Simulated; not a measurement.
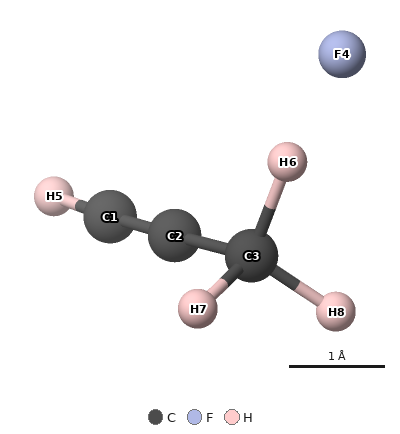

*The input geometry (ball-and-stick view, seen at a tilt; atoms are numbered from 1 in the order of the input).*

Bond lengths as drawn: C–C 1.21 to 1.44 Å and C–H 1.06 to 1.17 Å.

**Single-point calculation of C3H4F (charge −1)**

- system: C3H4F, charge −1
- method: RKS PBE-D4/def2-TZVPPD

The geometry comes from this level: PBE0-D4/def2-TZVPD.

### Input file
```yaml
crystal:
  periodic: [false, false, false]
  atoms:
    - {symbol: C, position_ang: [-1.623680, -0.695054, -0.960513]}
    - {symbol: C, position_ang: [-0.542951, -0.411008, -0.499328]}
    - {symbol: C, position_ang: [0.732397, -0.057208, 0.064071]}
    - {symbol: F, position_ang: [0.822534, 1.791997, 1.982455]}
    - {symbol: H, position_ang: [-2.590172, -0.918324, -1.341269]}
    - {symbol: H, position_ang: [0.678978, 0.764338, 0.901761]}
    - {symbol: H, position_ang: [1.206441, -0.939590, 0.508039]}
    - {symbol: H, position_ang: [1.397874, 0.323593, -0.718589]}
basis:
  gaussian: {orbitals: "def2-TZVPPD.json"}
total_charge: -1
hamiltonian: {xc: pbe, dispersion: d4}
```

Hardware: 2 threads of Arm Neoverse V2, 23 GiB of memory available, shared host.

Launched with:
```bash
dft run in.yaml --threads 2 --pin off --events-out ev --progress --plain --max-ram 4352MiB
```

### Output
```
Functional definition: PBE
  name "PBE"
  cite "Perdew, Burke & Ernzerhof, Phys. Rev. Lett. 77, 3865 (1996) doi:10.1103/PhysRevLett.77.3865"
  parent pbe
  parameter kappa = 0.804
  parameter beta = 0.06672455060314922
  exchange = pbe_x(kappa = kappa, mu = beta*pi^2/3)
  correlation = pbe_c(beta = beta)
955 factors; their error is unknown
mean field evaluation 1: about -5881.9856 eV, gradient 4.9e1 eV
mean field evaluation 2: about -5876.4172 eV, gradient 6.4e1 eV
mean field evaluation 4: about -5887.5373 eV, gradient 1.0e1 eV
mean field evaluation 8: about -5887.7269 eV, gradient 7.8e-2 eV
mean field evaluation 16: about -5887.7008 eV, gradient 6.4e-5 eV
mean field -5887.70076691 eV, -216.3690123571 hartree, gradient 6.4e-5 eV, S^2 0.000000; 0 other end points of the search recorded, 0 dependent functions left out
reference -5887.70081041 eV, -216.3690139556 hartree; 16, 16 occupied and 203, 203 virtual orbitals, 955 factors
Total energy: -5887.81237153 eV, -216.3731137513 hartree
```

### Key numbers

| quantity | value |
| --- | --- |
| outcome | converged |
| total energy | −5887.8124 eV |
| mean-field energy | −5887.7008 eV |
| dispersion energy | −0.1116 eV |
| SCF solution under orbital rotations | stable |
| wall time | 1.9 s (CPU time 3.6 s) |
| peak memory | 0.45 GiB |
